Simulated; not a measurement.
# C₂H₆F₃GeN: one molecule under many settings

Aim: run C₂H₆F₃GeN under a spread of inputs, and see what each costs and gives.

Method: the settings change from run to run; program: unnamed code, Gaussian basis.

### 1 The molecule

An earlier PBE0-D4 in a triple-zeta def2 set relaxation fixed the geometry.

SMILES `C[N](C)[Ge]([F])([F])[F]`, 13 atoms, charge 0, spin multiplicity 1.

Atoms are counted from 1 here; the program's logs count them from 0.

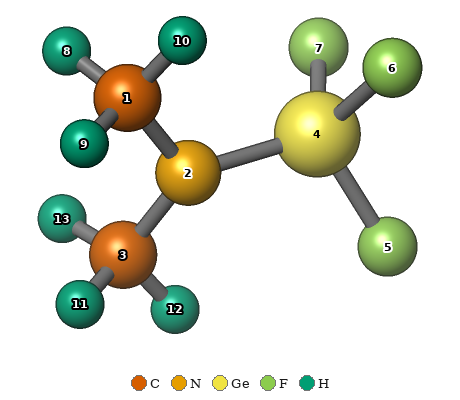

The structure; carbon orange, nitrogen amber, germanium yellow, fluorine green, hydrogen teal; atoms are numbered from 1 in the order of the file.

### 2 PBE/def2-SVPD

Set apart from the defaults: finite nuclei, the search for lower states set to full.

Contents of in.yaml:

```yaml
crystal:
  periodic: [false, false, false]
  atoms:
    - {symbol: C, position_ang: [-0.812792, -0.212958, 1.257136]}
    - {symbol: N, position_ang: [0.153164, -0.021181, 0.196044]}
    - {symbol: C, position_ang: [0.904688, -1.202236, -0.172855]}
    - {symbol: Ge, position_ang: [-0.050852, 1.305950, -0.967190]}
    - {symbol: F, position_ang: [1.416437, 1.603454, -1.789875]}
    - {symbol: F, position_ang: [-0.541326, 2.730025, -0.161149]}
    - {symbol: F, position_ang: [-1.208542, 1.099298, -2.215937]}
    - {symbol: H, position_ang: [-1.576980, -0.956975, 0.996860]}
    - {symbol: H, position_ang: [-0.298983, -0.555783, 2.161662]}
    - {symbol: H, position_ang: [-1.312538, 0.726826, 1.497063]}
    - {symbol: H, position_ang: [1.459797, -1.568886, 0.697270]}
    - {symbol: H, position_ang: [1.630469, -0.968344, -0.953270]}
    - {symbol: H, position_ang: [0.257956, -2.013890, -0.530961]}
basis:
  gaussian: {orbitals: def2-SVPD, nuclear_model: gaussian}
hamiltonian: {xc: {name: PBE}}
scf: {lower_state_search: full}
output: {forces: true}
```

Started as:

```
$ dft run in.yaml --threads 2 --pin off --events-out ev --progress --plain --max-ram 32768MiB --backend cpu
```

What it wrote (excerpt; [...] marks lines left out):

```text
Functional definition: PBE
  name "PBE"
  cite "Perdew, Burke & Ernzerhof, Phys. Rev. Lett. 77, 3865 (1996) doi:10.1103/PhysRevLett.77.3865"
  parent pbe
[...]
1861 factors; their error is unknown
[...]
mean field -68297.44866624 eV, -2509.8849448109 hartree, gradient 3.3e-5 eV, S^2 0.000000; 1 other end points of the search recorded, 0 dependent functions left out
[...]
reference -68297.44871828 eV, -2509.8849467235 hartree; 42, 42 occupied and 173, 173 virtual orbitals, 1861 factors
Total energy: -68297.44871828 eV, -2509.8849467235 hartree
Atom 0 at    -0.812792    -0.212958     1.257136 Å, force     0.069754     0.083162    -0.099174 eV/Å
Atom 1 at     0.153164    -0.021181     0.196044 Å, force     0.098611    -0.118366     0.200418 eV/Å
Atom 2 at     0.904688    -1.202236    -0.172855 Å, force    -0.033301     0.142617    -0.013284 eV/Å
Atom 3 at    -0.050852     1.305950    -0.967190 Å, force     0.076860    -0.585965     0.497875 eV/Å
Atom 4 at     1.416437     1.603454    -1.789875 Å, force     1.018629     0.202089    -0.579458 eV/Å
Atom 5 at    -0.541326     2.730025    -0.161149 Å, force    -0.349798     0.989558     0.559062 eV/Å
Atom 6 at    -1.208542     1.099298    -2.215937 Å, force    -0.812853    -0.130958    -0.886598 eV/Å
Atom 7 at    -1.576980    -0.956975     0.996860 Å, force    -0.356125    -0.340843    -0.102974 eV/Å
Atom 8 at    -0.298983    -0.555783     2.161662 Å, force     0.223729    -0.161928     0.419095 eV/Å
Atom 9 at    -1.312538     0.726826     1.497063 Å, force    -0.234951     0.403772     0.122055 eV/Å
Atom 10 at     1.459797    -1.568886     0.697270 Å, force     0.255269    -0.180112     0.392818 eV/Å
Atom 11 at     1.630469    -0.968344    -0.953270 Å, force     0.327182     0.079990    -0.345931 eV/Å
Atom 12 at     0.257956    -2.013890    -0.530961 Å, force    -0.283004    -0.383015    -0.163903 eV/Å
Dipole moment:     0.023552    -0.612461     0.452045 e Å
```

It took 5.5 s on 2 threads of AMD EPYC 7R13, shared host; peak memory 0.36 GiB.

Largest force 1.210 eV/Å, dipole 3.66 D.

### 3 revPBE0/x2c-TZVPPall

Options: charge -1, multiplicity 2, atoms shaken by 0.15 Å.

Contents of in.yaml:

```yaml
crystal:
  periodic: [false, false, false]
  atoms:
    - {symbol: C, position_ang: [-0.838586, 0.062186, 1.005704]}
    - {symbol: N, position_ang: [0.062988, -0.034811, 0.193100]}
    - {symbol: C, position_ang: [0.708268, -1.184718, -0.290839]}
    - {symbol: Ge, position_ang: [-0.183717, 1.233842, -0.778581]}
    - {symbol: F, position_ang: [1.266564, 1.736837, -1.910264]}
    - {symbol: F, position_ang: [-0.506035, 2.451653, 0.147427]}
    - {symbol: F, position_ang: [-1.417921, 1.018111, -2.241234]}
    - {symbol: H, position_ang: [-1.524643, -0.867018, 0.848096]}
    - {symbol: H, position_ang: [-0.290844, -0.787101, 2.318924]}
    - {symbol: H, position_ang: [-1.287217, 0.824640, 1.256200]}
    - {symbol: H, position_ang: [1.447378, -1.292061, 0.639442]}
    - {symbol: H, position_ang: [1.403503, -1.026344, -0.791142]}
    - {symbol: H, position_ang: [0.506240, -2.068260, -0.817607]}
basis:
  gaussian: {orbitals: x2c-TZVPPall}
total_charge: -1
magnetization: {spin_polarized: true, initial_magnetization: 1}
hamiltonian: {xc: {name: revPBE0}}
output: {forces: true}
```

Started as:

```
$ dft run in.yaml --threads 2 --pin off --events-out ev --progress --plain --max-ram 32768MiB --backend cuda --devices 0, --max-vram 18GiB
```

What it wrote (excerpt; [...] marks lines left out):

```text
Functional definition: revPBE0
  name "revPBE0"
  cite "Zhang & Yang, Phys. Rev. Lett. 80, 890 (1998) doi:10.1103/PhysRevLett.80.890"
  cite "Adamo & Barone, J. Chem. Phys. 110, 6158 (1999) doi:10.1063/1.478522"
  cite "Perdew, Burke & Ernzerhof, Phys. Rev. Lett. 77, 3865 (1996) doi:10.1103/PhysRevLett.77.3865"
[...]
1759 factors; their error is unknown
[...]
mean field -68921.83477321 eV, -2532.8307110180 hartree, gradient 1.1e-5 eV, S^2 0.757591; 3 other end points of the search recorded, 0 dependent functions left out
[...]
reference -68921.83481765 eV, -2532.8307126511 hartree; 43, 42 occupied and 275, 276 virtual orbitals, 1759 factors
Total energy: -68921.83481765 eV, -2532.8307126511 hartree
Relativity: scalar
Atom 0 at    -0.838586     0.062186     1.005704 Å, force    -3.466098   -14.885780     7.002170 eV/Å
[...]
Atom 3 at    -0.183717     1.233842    -0.778581 Å, force     2.038251     1.783284   -14.883587 eV/Å
Atom 4 at     1.266564     1.736837    -1.910264 Å, force     0.603341     0.197534     0.498915 eV/Å
Atom 5 at    -0.506035     2.451653     0.147427 Å, force    -1.932969     7.151595     5.487183 eV/Å
Atom 6 at    -1.417921     1.018111    -2.241234 Å, force    -0.921286    -0.036125     0.179651 eV/Å
Atom 7 at    -1.524643    -0.867018     0.848096 Å, force    -0.250301     1.743012     0.736151 eV/Å
Atom 8 at    -0.290844    -0.787101     2.318924 Å, force    -0.692278     1.354468    -0.594044 eV/Å
Atom 9 at    -1.287217     0.824640     1.256200 Å, force    -4.024188     7.793884     2.679876 eV/Å
Atom 10 at     1.447378    -1.292061     0.639442 Å, force    -1.691701    -1.579904    -0.892533 eV/Å
Atom 11 at     1.403503    -1.026344    -0.791142 Å, force    10.956705     4.775199    -8.979590 eV/Å
Atom 12 at     0.506240    -2.068260    -0.817607 Å, force    -2.752854    -1.835722     0.281239 eV/Å
Dipole moment:     0.077549    -0.200100     0.141187 e Å
```

It took 15 s on 1 × H100 (card shared with other runs) with 2 threads of AMD EPYC 7R13, shared host; peak host memory 1 GiB.

Largest force 16.812 eV/Å, ⟨S²⟩ 0.758.

### 4 r2SCANh/def2-TZVP

Options: coordinates scaled by 0.92, density fitting with def2-universal-jkfit, a grid of angular degree 23.

Contents of in.yaml:

```yaml
crystal:
  periodic: [false, false, false]
  atoms:
    - {symbol: C, position_ang: [-0.747769, -0.195922, 1.156565]}
    - {symbol: N, position_ang: [0.140911, -0.019486, 0.180361]}
    - {symbol: C, position_ang: [0.832313, -1.106057, -0.159026]}
    - {symbol: Ge, position_ang: [-0.046784, 1.201474, -0.889815]}
    - {symbol: F, position_ang: [1.303122, 1.475177, -1.646685]}
    - {symbol: F, position_ang: [-0.498020, 2.511623, -0.148257]}
    - {symbol: F, position_ang: [-1.111858, 1.011354, -2.038662]}
    - {symbol: H, position_ang: [-1.450821, -0.880417, 0.917111]}
    - {symbol: H, position_ang: [-0.275064, -0.511321, 1.988729]}
    - {symbol: H, position_ang: [-1.207535, 0.668680, 1.377298]}
    - {symbol: H, position_ang: [1.343014, -1.443375, 0.641489]}
    - {symbol: H, position_ang: [1.500032, -0.890876, -0.877008]}
    - {symbol: H, position_ang: [0.237320, -1.852779, -0.488484]}
basis:
  gaussian: {orbitals: def2-TZVP, fitting: {mean_field: def2-universal-jkfit}, final_grid: {core_spheres: 8, valence_spheres: 7, degree: 23}}
hamiltonian: {xc: {name: r2SCANh}}
```

Started as:

```
$ dft run in.yaml --threads 2 --pin off --events-out ev --progress --plain --max-ram 32768MiB --backend cpu
```

What it wrote (excerpt; [...] marks lines left out):

```text
Functional definition: r2SCANh
  name "r2SCANh"
  cite "Bursch, Neugebauer, Ehlert & Grimme, J. Chem. Phys. 156, 134105 (2022) doi:10.1063/5.0086040"
  cite "Furness, Kaplan, Ning, Perdew & Sun, J. Phys. Chem. Lett. 11, 8208 (2020) doi:10.1021/acs.jpclett.0c02405"
  cite "Furness, Kaplan, Ning, Perdew & Sun, J. Phys. Chem. Lett. 11, 9248 (2020) doi:10.1021/acs.jpclett.0c03077"
  parent r2scan
[...]
832 factors; integrals over basis functions are off by at most 1.6e0 eV
[...]
mean field -68329.61967605 eV, -2511.0672076151 hartree, gradient 5.4e-5 eV, S^2 0.000000; 0 other end points of the search recorded, 0 dependent functions left out
reference -68329.61968460 eV, -2511.0672079294 hartree; 42, 42 occupied and 228, 228 virtual orbitals, 832 factors
Total energy: -68329.61968460 eV, -2511.0672079294 hartree
```

Run time: 6 s. Hardware: 2 threads of AMD EPYC 7R13, shared host; peak memory 0.6 GiB.

### 5 RPA/def2-TZVP

Contents of in.yaml:

```yaml
crystal:
  periodic: [false, false, false]
  atoms:
    - {symbol: C, position_ang: [-0.812792, -0.212958, 1.257136]}
    - {symbol: N, position_ang: [0.153164, -0.021181, 0.196044]}
    - {symbol: C, position_ang: [0.904688, -1.202236, -0.172855]}
    - {symbol: Ge, position_ang: [-0.050852, 1.305950, -0.967190]}
    - {symbol: F, position_ang: [1.416437, 1.603454, -1.789875]}
    - {symbol: F, position_ang: [-0.541326, 2.730025, -0.161149]}
    - {symbol: F, position_ang: [-1.208542, 1.099298, -2.215937]}
    - {symbol: H, position_ang: [-1.576980, -0.956975, 0.996860]}
    - {symbol: H, position_ang: [-0.298983, -0.555783, 2.161662]}
    - {symbol: H, position_ang: [-1.312538, 0.726826, 1.497063]}
    - {symbol: H, position_ang: [1.459797, -1.568886, 0.697270]}
    - {symbol: H, position_ang: [1.630469, -0.968344, -0.953270]}
    - {symbol: H, position_ang: [0.257956, -2.013890, -0.530961]}
basis:
  gaussian: {orbitals: def2-TZVP}
hamiltonian: {xc: {name: HF}}
correlation: {method: rpa}
```

Launched as before.

What it wrote:

```text
Functional definition: HF
  name "HF"
  cite "Fock, Z. Phys. 61, 126 (1930) doi:10.1007/BF01340294"
  parent pbe
  exchange = exact_x
  correlation = 0
1842 factors; integrals over basis functions are off by at most 1.1e-3 eV
mean field evaluation 1: about -68232.2860 eV, gradient 5.2e1 eV
mean field evaluation 2: about -68232.5346 eV, gradient 5.3e1 eV
mean field evaluation 4: about -68237.4694 eV, gradient 4.5e0 eV
mean field evaluation 8: about -68237.5365 eV, gradient 3.4e-1 eV
mean field -68237.53760759 eV, -2507.6832540146 hartree, gradient 2.6e-6 eV, S^2 0.000000; 0 other end points of the search recorded, 0 dependent functions left out
15 core orbitals not correlated: weight in the atoms' cores, before any rotation towards them, 1.000 or more for the frozen orbitals, at most 0.000 for the correlated occupied ones
reference -68237.53760759 eV, -2507.6832540146 hartree; 27, 27 occupied and 228, 228 virtual orbitals, 1842 factors
Total energy: -68285.42956852 eV, -2509.4432511164 hartree
```

Wall time 13 s (2 threads of AMD EPYC 7R13, shared host); peak memory 0.84 GiB.

### 6 B3LYP/STO-3G

Options: multiplicity 3, atoms shaken by 0.08 Å.

Contents of in.yaml:

```yaml
crystal:
  periodic: [false, false, false]
  atoms:
    - {symbol: C, position_ang: [-0.886733, -0.124417, 1.353609]}
    - {symbol: N, position_ang: [0.284529, -0.095736, 0.068516]}
    - {symbol: C, position_ang: [0.956480, -1.136003, -0.179134]}
    - {symbol: Ge, position_ang: [-0.092037, 1.270156, -0.911011]}
    - {symbol: F, position_ang: [1.319020, 1.679860, -1.841274]}
    - {symbol: F, position_ang: [-0.464849, 2.746182, -0.282606]}
    - {symbol: F, position_ang: [-1.266036, 1.225806, -2.245238]}
    - {symbol: H, position_ang: [-1.458786, -0.938140, 1.012550]}
    - {symbol: H, position_ang: [-0.218350, -0.285844, 2.104037]}
    - {symbol: H, position_ang: [-1.252765, 0.860486, 1.414083]}
    - {symbol: H, position_ang: [1.408963, -1.435775, 0.666556]}
    - {symbol: H, position_ang: [1.638683, -0.937445, -0.934603]}
    - {symbol: H, position_ang: [0.320594, -2.059541, -0.630747]}
basis:
  gaussian: {orbitals: STO-3G}
magnetization: {spin_polarized: true, initial_magnetization: 2}
hamiltonian: {xc: {name: B3LYP}}
output: {forces: true}
```

The command is unchanged.

What it wrote (excerpt; [...] marks lines left out):

```text
Functional definition: B3LYP
  name "B3LYP"
  cite "Stephens, Devlin, Chabalowski & Frisch, J. Phys. Chem. 98, 11623 (1994) doi:10.1021/j100096a001"
  cite "Becke, Phys. Rev. A 38, 3098 (1988) doi:10.1103/PhysRevA.38.3098"
  cite "Lee, Yang & Parr, Phys. Rev. B 37, 785 (1988) doi:10.1103/PhysRevB.37.785"
  cite "Vosko, Wilk & Nusair, Can. J. Phys. 58, 1200 (1980) doi:10.1139/p80-159"
[...]
709 factors; integrals over basis functions are off by at most 3.5e-5 eV
[...]
mean field -67506.65773019 eV, -2480.8239139286 hartree, gradient 2.2e-5 eV, S^2 2.008179; 2 other end points of the search recorded, 0 dependent functions left out
[...]
reference -67506.65792030 eV, -2480.8239209150 hartree; 43, 41 occupied and 11, 13 virtual orbitals, 709 factors
Total energy: -67506.65792030 eV, -2480.8239209150 hartree
[...]
Atom 3 at    -0.092037     1.270156    -0.911011 Å, force    -0.166958     0.753643    -3.297098 eV/Å
Atom 4 at     1.319020     1.679860    -1.841274 Å, force     0.025708    -0.038442     0.128448 eV/Å
Atom 5 at    -0.464849     2.746182    -0.282606 Å, force    -0.267814     1.365209     0.935154 eV/Å
Atom 6 at    -1.266036     1.225806    -2.245238 Å, force     0.266752    -0.111429     0.414766 eV/Å
Atom 7 at    -1.458786    -0.938140     1.012550 Å, force    -1.431956    -1.137329    -0.221160 eV/Å
Atom 8 at    -0.218350    -0.285844     2.104037 Å, force     2.148268    -1.214672     3.046630 eV/Å
Atom 9 at    -1.252765     0.860486     1.414083 Å, force    -1.368069     1.325861    -0.198520 eV/Å
Atom 10 at     1.408963    -1.435775     0.666556 Å, force     2.613286    -2.457051     4.250659 eV/Å
Atom 11 at     1.638683    -0.937445    -0.934603 Å, force     2.894551    -0.190766    -2.265145 eV/Å
Atom 12 at     0.320594    -2.059541    -0.630747 Å, force     0.905971     1.776203     1.277156 eV/Å
Dipole moment:     0.225253    -0.499833     0.142007 e Å
```

Wall time 3.6 s (2 threads of AMD EPYC 7R13, shared host); peak memory 0.25 GiB.

Largest force 12.526 eV/Å, dipole 2.72 D, ⟨S²⟩ 2.008.

### 7 RPA/cc-pVTZ

Set apart from the defaults: atoms shaken by 0.03 Å, density fitting with cc-pVTZ-jkfit.

Contents of in.yaml:

```yaml
crystal:
  periodic: [false, false, false]
  atoms:
    - {symbol: C, position_ang: [-0.836923, -0.207112, 1.239010]}
    - {symbol: N, position_ang: [0.105803, -0.075494, 0.167671]}
    - {symbol: C, position_ang: [0.947734, -1.167100, -0.175691]}
    - {symbol: Ge, position_ang: [-0.061283, 1.342248, -0.924204]}
    - {symbol: F, position_ang: [1.414132, 1.672553, -1.798017]}
    - {symbol: F, position_ang: [-0.479387, 2.716820, -0.163393]}
    - {symbol: F, position_ang: [-1.170505, 1.128988, -2.164217]}
    - {symbol: H, position_ang: [-1.594489, -0.975765, 1.002060]}
    - {symbol: H, position_ang: [-0.306248, -0.532044, 2.180254]}
    - {symbol: H, position_ang: [-1.333422, 0.711837, 1.543905]}
    - {symbol: H, position_ang: [1.438399, -1.563516, 0.696769]}
    - {symbol: H, position_ang: [1.675771, -0.979449, -0.931936]}
    - {symbol: H, position_ang: [0.286076, -1.998197, -0.547478]}
basis:
  gaussian: {orbitals: cc-pVTZ, fitting: {mean_field: cc-pVTZ-jkfit}}
hamiltonian: {xc: {name: HF}}
correlation: {method: rpa}
```

Started as:

```
$ dft run in.yaml --threads 2 --pin off --events-out ev --progress --plain --max-ram 32768MiB --backend cuda --devices 0, --max-vram 18GiB
```

What it wrote:

```text
Functional definition: HF
  name "HF"
  cite "Fock, Z. Phys. 61, 126 (1930) doi:10.1007/BF01340294"
  parent pbe
  exchange = exact_x
  correlation = 0
861 factors; integrals over basis functions are off by at most 8.4e-1 eV
mean field evaluation 1: about -68233.0289 eV, gradient 5.1e1 eV
mean field evaluation 2: about -68236.4002 eV, gradient 3.1e1 eV
mean field evaluation 4: about -68237.6579 eV, gradient 8.5e-1 eV
mean field -68237.66051890 eV, -2507.6877709219 hartree, gradient 1.3e-6 eV, S^2 0.000000; 0 other end points of the search recorded, 0 dependent functions left out
15 core orbitals not correlated: weight in the atoms' cores, before any rotation towards them, 1.000 or more for the frozen orbitals, at most 0.000 for the correlated occupied ones
reference -68237.66051890 eV, -2507.6877709219 hartree; 27, 27 occupied and 265, 265 virtual orbitals, 861 factors
Total energy: -68285.00669363 eV, -2509.4277107508 hartree
```

Wall time 11 s (1 × H100 (card shared with other runs) with 2 threads of AMD EPYC 7R13, shared host); peak host memory 1.2 GiB.

### 8 wB97X/cc-pVTZ

Set apart from the defaults: charge +1, multiplicity 2.

Contents of in.yaml:

```yaml
crystal:
  periodic: [false, false, false]
  atoms:
    - {symbol: C, position_ang: [-0.812792, -0.212958, 1.257136]}
    - {symbol: N, position_ang: [0.153164, -0.021181, 0.196044]}
    - {symbol: C, position_ang: [0.904688, -1.202236, -0.172855]}
    - {symbol: Ge, position_ang: [-0.050852, 1.305950, -0.967190]}
    - {symbol: F, position_ang: [1.416437, 1.603454, -1.789875]}
    - {symbol: F, position_ang: [-0.541326, 2.730025, -0.161149]}
    - {symbol: F, position_ang: [-1.208542, 1.099298, -2.215937]}
    - {symbol: H, position_ang: [-1.576980, -0.956975, 0.996860]}
    - {symbol: H, position_ang: [-0.298983, -0.555783, 2.161662]}
    - {symbol: H, position_ang: [-1.312538, 0.726826, 1.497063]}
    - {symbol: H, position_ang: [1.459797, -1.568886, 0.697270]}
    - {symbol: H, position_ang: [1.630469, -0.968344, -0.953270]}
    - {symbol: H, position_ang: [0.257956, -2.013890, -0.530961]}
basis:
  gaussian: {orbitals: cc-pVTZ}
total_charge: 1
magnetization: {spin_polarized: true, initial_magnetization: 1}
hamiltonian: {xc: {name: wB97X}}
output: {forces: true}
```

The command is unchanged.

What it wrote (excerpt; [...] marks lines left out):

```text
Functional definition: wB97X
  name "wB97X"
  cite "Chai & Head-Gordon, J. Chem. Phys. 128, 084106 (2008) doi:10.1063/1.2834918"
  cite "Becke, J. Chem. Phys. 107, 8554 (1997) doi:10.1063/1.475007"
[...]
  # The coefficients of nought are those of the uniform gas.
[...]
      + exact_x_lr(omega)
[...]
      + integral(e_c_pw_opposite_spin*poly(b97_u_opposite, 1, cos1, cos2, cos3, cos4))
1708 factors; their error is unknown
383 factors; integrals over basis functions are off by at most 5.6e-6 eV
[...]
mean field -68328.75622134 eV, -2511.0354762397 hartree, gradient 5.8e-5 eV, S^2 0.755280; 0 other end points of the search recorded, 0 dependent functions left out
[...]
reference -68328.75618650 eV, -2511.0354749596 hartree; 42, 41 occupied and 265, 266 virtual orbitals, 1708 factors
Total energy: -68328.75618650 eV, -2511.0354749596 hartree
[...]
Atom 3 at    -0.050852     1.305950    -0.967190 Å, force    -0.344992     4.318127    -3.402004 eV/Å
Atom 4 at     1.416437     1.603454    -1.789875 Å, force    -0.415848    -0.524110     0.672248 eV/Å
Atom 5 at    -0.541326     2.730025    -0.161149 Å, force     0.249845    -0.907204     0.118306 eV/Å
Atom 6 at    -1.208542     1.099298    -2.215937 Å, force     0.503904    -0.566961     0.998122 eV/Å
Atom 7 at    -1.576980    -0.956975     0.996860 Å, force     0.243253    -0.111314    -0.266112 eV/Å
Atom 8 at    -0.298983    -0.555783     2.161662 Å, force     0.059944    -0.175126    -0.139892 eV/Å
Atom 9 at    -1.312538     0.726826     1.497063 Å, force     0.019135    -0.015814    -0.109585 eV/Å
Atom 10 at     1.459797    -1.568886     0.697270 Å, force    -0.213922    -0.017370     0.088101 eV/Å
Atom 11 at     1.630469    -0.968344    -0.953270 Å, force    -0.098867     0.052161    -0.011281 eV/Å
Atom 12 at     0.257956    -2.013890    -0.530961 Å, force    -0.279177     0.189553     0.168822 eV/Å
Dipole moment:     0.079017    -1.607137     1.206820 e Å
```

Run time: 13 s. Hardware: 1 × H100 (card shared with other runs) with 2 threads of AMD EPYC 7R13, shared host; peak host memory 1.1 GiB.

Largest force 5.508 eV/Å, ⟨S²⟩ 0.755.

(Continued in part 2 of 2.)
